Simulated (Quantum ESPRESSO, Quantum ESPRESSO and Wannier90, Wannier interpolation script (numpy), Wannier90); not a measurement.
# MnHg: anomalous Hall and Nernst conductivities from Wannier functions

Wanted: a Wannier model of MnHg with spin–orbit coupling, checked against the run, and its Hall response.

Program: Quantum ESPRESSO and Wannier90. Level of theory: PBE, plane waves, spinors with spin–orbit coupling; Wannier interpolation. Results are calculated unless marked as measured.

**1. The starting structure**

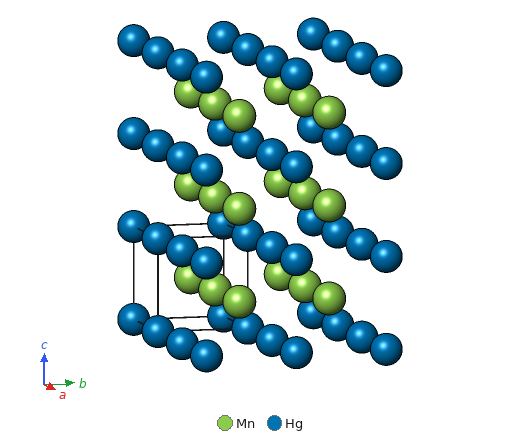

The starting structure, seen slightly off an axis (manganese green, mercury blue). 3×2×3 cells are drawn. Some periodic images of atoms are drawn too.

Coordinates:

```cif
data_structure
_symmetry_space_group_name_H-M 'P4/mmm'
_symmetry_Int_Tables_number 123
_cell_length_a 3.2880
_cell_length_b 3.2880
_cell_length_c 3.3130
_cell_angle_alpha 90.000
_cell_angle_beta 90.000
_cell_angle_gamma 90.000
_cell_volume 35.82
loop_
_atom_site_label
_atom_site_type_symbol
_atom_site_symmetry_multiplicity
_atom_site_Wyckoff_symbol
_atom_site_fract_x
_atom_site_fract_y
_atom_site_fract_z
_atom_site_occupancy
Mn1 Mn 1 d 0.50000 0.50000 0.50000 1
Hg1 Hg 1 a 0.00000 0.00000 0.00000 1
```

The cell is taken from the Crystallography Open Database. 

**2. The state with spin–orbit coupling**

Without spin–orbit coupling the anomalous Hall conductivity of a collinear magnet vanishes, so the run uses two-component states. It also sets the energy scale for the windows of the Wannier step. With the coupling on, the direction of the moments lowers the symmetry and decides which components may be finite.

Starting order: parallel moments, majority spin along (0.00, 0.00, 1.00).

scf.in

```
&control
  calculation = 'scf', prefix = 'w', outdir = './tmp', pseudo_dir = './pseudo'
/
&system
  ibrav = 0, nat = 2, ntyp = 2
  ecutwfc = 82
  occupations = 'smearing', smearing = 'fd', degauss = 0.003675
  nbnd = 55
  noncolin = .true., lspinorb = .true.
  starting_magnetization(1) = 0.350, angle1(1) = 0.0000, angle2(1) = 0.0000
/
&electrons
  conv_thr = 1e-09, mixing_beta = 0.4, mixing_mode = 'plain', electron_maxstep = 100
/
CELL_PARAMETERS angstrom
 3.28800000 0.00000000 0.00000000
 0.00000000 3.28800000 0.00000000
 0.00000000 0.00000000 3.31300000
ATOMIC_SPECIES
 Mn 1.0 Mn.upf
 Hg 1.0 Hg.upf
ATOMIC_POSITIONS crystal
 Mn 0.50000000 0.50000000 0.50000000
 Hg 0.00000000 0.00000000 0.00000000
K_POINTS automatic
 6 6 6 0 0 0
```

The run is started by

```console
$ OMP_NUM_THREADS=1 mpirun -n 4 pw.x -nk 4 -in scf.in > scf.out
```

Output:

```text
[excerpt: banner, timings and solver notes left out]
Program PWSCF v.7.5 starts
     bravais-lattice index     =            0
     lattice parameter (alat)  =       6.2134  a.u.
     unit-cell volume          =     241.7028 (a.u.)^3
     number of atoms/cell      =            2
     number of atomic types    =            2
     number of electrons       =        35.00
     number of Kohn-Sham states=           55
     kinetic-energy cutoff     =      82.0000  Ry
     charge density cutoff     =     328.0000  Ry
     scf convergence threshold =      1.0E-09
     mixing beta               =       0.4000
     number of iterations used =            8  plain     mixing
     Exchange-correlation= PBE
                           (   1   4   3   4   0   0   0)
     Noncollinear calculation with spin-orbit
     celldm(1)=   6.213419  celldm(2)=   0.000000  celldm(3)=   0.000000
     celldm(4)=   0.000000  celldm(5)=   0.000000  celldm(6)=   0.000000
     crystal axes: (cart. coord. in units of alat)
               a(1) = (   1.000000   0.000000   0.000000 )
               a(2) = (   0.000000   1.000000   0.000000 )
               a(3) = (   0.000000   0.000000   1.007603 )
     reciprocal axes: (cart. coord. in units 2 pi/alat)
               b(1) = (  1.000000  0.000000  0.000000 )
               b(2) = (  0.000000  1.000000  0.000000 )
               b(3) = (  0.000000  0.000000  0.992454 )
     PseudoPot. # 1 for Mn read from file:
     ./pseudo/Mn.upf
     Pseudo is Norm-conserving + core correction, Zval = 15.0
     Generated using ONCVPSP code by D. R. Hamann
     PseudoPot. # 2 for Hg read from file:
     ./pseudo/Hg.upf
     Pseudo is Norm-conserving + core correction, Zval = 20.0
     Generated using ONCVPSP code by D. R. Hamann
     atomic species   valence    mass     pseudopotential
     Mn               15.00     1.00000     Mn( 1.00)
     Hg               20.00     1.00000     Hg( 1.00)
     16 Sym. Ops., with inversion, found
   Cartesian axes
     site n.     atom                  positions (alat units)
         1        Mn     tau(   1) = (   0.5000000   0.5000000   0.5038017  )
         2        Hg     tau(   2) = (   0.0000000   0.0000000   0.0000000  )
     number of k points=    40  Fermi-Dirac smearing, width (Ry)=  0.0037
                       cart. coord. in units 2pi/alat
        k(    1) = (   0.0000000   0.0000000   0.0000000), wk =   0.0046296
        k(    2) = (   0.0000000   0.0000000   0.1654090), wk =   0.0092593
[... cut ...]
    10.4621  10.4782  12.3049  13.2745  13.5121  13.6127  13.9423  14.4494
    14.7630  15.4046  16.0807  16.5804  17.2302  17.5161  18.5080  18.6244
    18.6331  19.6894  19.7662  21.3005  25.5384  25.5913  26.3843  26.7948
    26.8252  27.1809  27.3395  27.6363  35.3343  35.4652  35.7441
          k =-0.5000-0.5000 0.3308 (  3044 PWs)   bands (ev):
   -98.7783 -98.7472 -64.7212 -60.8487 -60.7491 -60.7374 -42.4782 -42.4617
   -42.4489 -42.4416 -34.1206 -33.7160 -33.2075 -29.8478 -29.4359 -29.0986
     7.8048   7.8307   7.8769   7.9162   9.1606   9.1840  10.0696  10.0887
    10.4747  10.4832  12.5127  12.7851  13.0036  14.0745  14.2632  14.4589
    14.7591  15.2817  17.1650  18.1124  18.2129  18.5538  18.6578  18.7626
    19.9118  20.1062  20.2924  21.4720  22.2538  22.9348  23.5248  23.9533
    24.1530  24.6453  24.7291  24.9768  38.5388  38.5792  38.6871
          k =-0.5000-0.5000-0.4962 (  3040 PWs)   bands (ev):
   -98.7783 -98.7471 -64.7210 -60.8485 -60.7495 -60.7377 -42.4777 -42.4646
   -42.4518 -42.4411 -34.1206 -33.7199 -33.2073 -29.8478 -29.4409 -29.0982
     7.8279   7.8333   7.8437   7.8622   9.1045   9.1210  10.4623  10.4840
    10.4861  10.4957  12.6027  12.6850  12.8093  14.4413  14.4642  14.7444
    14.9762  15.2206  17.0513  17.1707  18.6501  18.6605  20.1257  20.5557
    21.0894  21.1132  21.4485  21.5657  21.5929  22.1356  22.1828  22.3391
    22.3710  22.4350  22.5697  22.6667  41.5015  41.5242  41.7180
     the Fermi energy is    16.7069 ev
!    total energy              =    -551.49476806 Ry
     estimated scf accuracy    <          2.9E-10 Ry
     smearing contrib. (-TS)   =      -0.00128023 Ry
     internal energy E=F+TS    =    -551.49348783 Ry
     The total energy is F=E-TS. E is the sum of the following terms:
     one-electron contribution =    -224.48140554 Ry
     hartree contribution      =     126.99625358 Ry
     xc contribution           =     -92.08462397 Ry
     ewald contribution        =    -361.92371191 Ry
     total magnetization       =     0.00    -0.00     3.98 Bohr mag/cell
     absolute magnetization    =     4.21 Bohr mag/cell
     convergence has been achieved in  12 iterations
     XML data file, charge density, pseudopotentials, collected wavefunctions
     Called by init_run:
     Called by electrons:
     Called by c_bands:
     Called by *egterg:
     Called by h_psi:
                                        0.00s GPU  (     464 calls)
     General routines
     Parallel routines
=------------------------------------------------------------------------------=
   JOB DONE.
=------------------------------------------------------------------------------=
=------------------------------------------------------------------------------=
   JOB DONE.
=------------------------------------------------------------------------------=
```

The job ended after 31 s (4 MPI ranks of Intel Xeon 6975P-C (Granite Rapids), shared host; 2.1 min of CPU time).

This step gave:

| Quantity | Value |
| --- | --- |
| Fermi energy | 16.71 eV |
| magnetization | 0, 0, 3.98 μB |
| absolute magnetization | 4.21 μB |

Spin moment in the sphere by atom:

```tsv
atom	x (μB)	y (μB)	z (μB)	size
Mn1	0.00	0.00	3.93	3.93
Hg2	0.00	0.00	-0.02	0.02
```

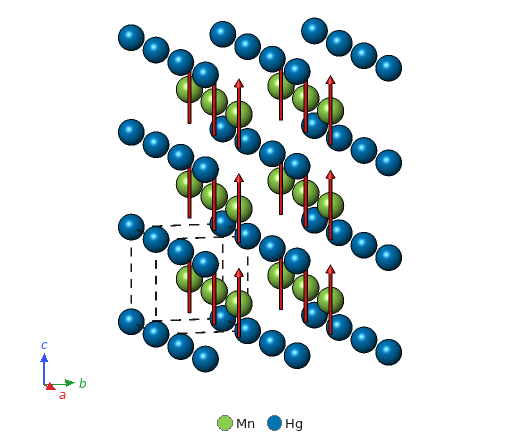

Spin moment in the sphere as arrows, the longest 3.93 μB. 3×2×3 cells are drawn. Some periodic images of atoms are drawn too.

The run ends ferromagnetic, in the typed pattern.

**3. States along a path**

A path that lies mostly off the mesh serves as the test of the interpolation.

bands.in

```
&control
  calculation = 'bands', prefix = 'w', outdir = './tmp', pseudo_dir = './pseudo', verbosity = 'low'
/
&system
  ibrav = 0, nat = 2, ntyp = 2
  ecutwfc = 82
  occupations = 'smearing', smearing = 'fd', degauss = 0.003675
  nbnd = 55
  noncolin = .true., lspinorb = .true.
  starting_magnetization(1) = 0.350, angle1(1) = 0.0000, angle2(1) = 0.0000
/
&electrons
  conv_thr = 1e-09, mixing_beta = 0.4, mixing_mode = 'plain', electron_maxstep = 100, diago_full_acc = .true.
/
CELL_PARAMETERS angstrom
 3.28800000 0.00000000 0.00000000
 0.00000000 3.28800000 0.00000000
 0.00000000 0.00000000 3.31300000
ATOMIC_SPECIES
 Mn 1.0 Mn.upf
 Hg 1.0 Hg.upf
ATOMIC_POSITIONS crystal
 Mn 0.50000000 0.50000000 0.50000000
 Hg 0.00000000 0.00000000 0.00000000
K_POINTS crystal_b
6
 0.00000000 0.00000000 0.00000000 10
 0.00000000 0.50000000 0.00000000 10
 0.50000000 0.50000000 0.00000000 10
 0.00000000 0.00000000 0.00000000 10
 0.00000000 0.00000000 0.50000000 10
 0.00000000 0.50000000 0.50000000 10
```

The run is started by

```console
$ OMP_NUM_THREADS=1 mpirun -n 4 pw.x -nk 4 -in bands.in > bands.out
```

Output:

```text
[excerpt: banner, timings and solver notes left out]
[banner, memory and clock lines left out]
     bravais-lattice index     =            0
     lattice parameter (alat)  =       6.2134  a.u.
     unit-cell volume          =     241.7028 (a.u.)^3
     number of atoms/cell      =            2
     number of atomic types    =            2
     number of electrons       =        35.00
     number of Kohn-Sham states=           55
     kinetic-energy cutoff     =      82.0000  Ry
     charge density cutoff     =     328.0000  Ry
     Exchange-correlation= PBE
[...]
-98.7785 -98.7474 -64.7223 -60.8499 -60.7480 -60.7362 -42.4706 -42.4641
   -42.4480 -42.4304 -34.1129 -33.7206 -33.1986 -29.8385 -29.4420 -29.0876
     7.6600   7.7535   7.8196   7.8294   9.2904   9.3436   9.4400   9.4742
    10.4508  10.4786  12.1851  13.1517  13.7715  14.3980  14.4246  14.4489
    14.5735  14.5751  15.3043  15.3093  17.1811  17.2338  18.0310  18.0337
    18.6191  19.6112  19.9677  21.2431  27.6835  27.7105  28.4841  28.5168
    28.5623  29.0127  29.0711  29.7499  33.9588  33.9813  34.5065
     XML data file, pseudopotentials, collected wavefunctions
                                        0.00s GPU  (     480 calls)
                                        0.00s GPU  (     480 calls)
```

Wall time 27 s (4 MPI ranks).

**4. States on the Wannier mesh**

This interface needs every point of a uniform mesh, without symmetry, and many empty states for the outer window.

nscf.in

```
&control
  calculation = 'nscf', prefix = 'w', outdir = './tmp', pseudo_dir = './pseudo', verbosity = 'low'
/
&system
  ibrav = 0, nat = 2, ntyp = 2
  ecutwfc = 82
  occupations = 'smearing', smearing = 'fd', degauss = 0.003675
  nbnd = 90
  noncolin = .true., lspinorb = .true.
  starting_magnetization(1) = 0.350, angle1(1) = 0.0000, angle2(1) = 0.0000
  nosym = .true., noinv = .true.
/
&electrons
  conv_thr = 1e-09, mixing_beta = 0.4, mixing_mode = 'plain', electron_maxstep = 100, diago_full_acc = .true.
/
CELL_PARAMETERS angstrom
 3.28800000 0.00000000 0.00000000
 0.00000000 3.28800000 0.00000000
 0.00000000 0.00000000 3.31300000
ATOMIC_SPECIES
 Mn 1.0 Mn.upf
 Hg 1.0 Hg.upf
ATOMIC_POSITIONS crystal
 Mn 0.50000000 0.50000000 0.50000000
 Hg 0.00000000 0.00000000 0.00000000
K_POINTS crystal
64
 0.0000000000 0.0000000000 0.0000000000 0.01562500
 0.0000000000 0.0000000000 0.2500000000 0.01562500
 0.0000000000 0.0000000000 0.5000000000 0.01562500
 ... (the rest of the uniform mesh)
```

The run is started by

```console
$ OMP_NUM_THREADS=1 mpirun -n 4 pw.x -nk 4 -in nscf.in > nscf.out
```

Output:

```text
[excerpt: banner, timings and solver notes left out]
[banner, memory and clock lines left out]
     bravais-lattice index     =            0
     lattice parameter (alat)  =       6.2134  a.u.
     unit-cell volume          =     241.7028 (a.u.)^3
     number of atoms/cell      =            2
     number of atomic types    =            2
     number of electrons       =        35.00
     number of Kohn-Sham states=           90
     kinetic-energy cutoff     =      82.0000  Ry
     charge density cutoff     =     328.0000  Ry
[...]
35.5820  35.6065  36.8858  37.6073  40.0220  40.0813  40.2480  40.3869
    40.7021  40.8340  41.0669  41.3455  42.3745  42.6629  43.8846  44.4883
    46.6053  46.6869  47.1011  47.1614  50.3650  50.5434  50.9907  51.1901
    52.7925  52.8549  53.4085  53.4769  53.6155  54.2632  54.5242  54.6871
    54.7850  54.9704
     the Fermi energy is    16.5984 ev
     (compare with:    16.7069 eV, computed in scf)
     XML data file, pseudopotentials, collected wavefunctions
                                        0.00s GPU  (     590 calls)
                                        0.00s GPU  (     590 calls)
```

It took 56 s on 4 MPI ranks; 3.7 min of CPU time.

**5. The interface to Wannier90**

Overlaps between neighbouring points give spreads and the position operator; the spin matrices serve the spin current.

pw2wan.in

```
&inputpp
  outdir = './tmp', prefix = 'w', seedname = 'w'
  write_mmn = .true., write_amn = .true., write_spn = .true., spn_formatted = .true.
/
```

The run is started by

```console
$ OMP_NUM_THREADS=1 mpirun -n 4 pw2wannier90.x -in pw2wan.in > pw2wannier90.out
```

Output:

```text
[excerpt: banner, timings and solver notes left out]
[banner, memory and clock lines left out]
     Reading nscf_save data
     ./tmp/w.save/
     IMPORTANT: XC functional enforced from input :
     Exchange-correlation= PBE
                           (   1   4   3   4   0   0   0)
     Any further DFT definition will be discarded
     Please, verify this is what you really want
     Reading collected, re-writing distributed wavefunctions
      Spin CASE ( non-collinear )
  Wannier mode is: standalone
  -----------------
  *** Reading nnkp
  -----------------
[...]
0.500000    0.500000    0.503802  1  1  1    1.000000
[... cut ...]
  *** Compute  A projections
  Number of local k points =       64
  AMN calculated
  ---------------
  *** Compute  M
  ---------------
  Number of local k points =       64
  MMN calculated
  ------------------
  *** Compute  Spin
  ------------------
  Number of local k points =       64
  SPIN calculated
  *** Orbital terms are not computed
  *** SHC terms are not computed
  ----------------
  *** Write bands
  ----------------
  *** Plot info is not printed
  *** Parity info is not printed
  ------------
  *** Stop pp
  ------------
     Internal routines:
     Internal routines:
```

Elapsed: 15 s, on 4 MPI ranks.

(Part 1 of 3 ends here.)

[Logs and program files are shortened in this print: banners, set-up blocks, solver, clock and traceback lines can be left out without a mark of their own.]

[Logs are printed without paths, hosts, clocks, repeated set-up lines and the standing remarks that a program may print on its own settings, such as how far it seeks lower states.]

[Hosts, paths, dates, database ids (printed as entryN), source tags and the programs' standing remarks are cut or masked in the printed files.]

[Where a cell is said to come from a database of computed structures, the database is the Materials Project.]

[Lattice constants of own cells that a recipe calls measured were typed without a cited source.]
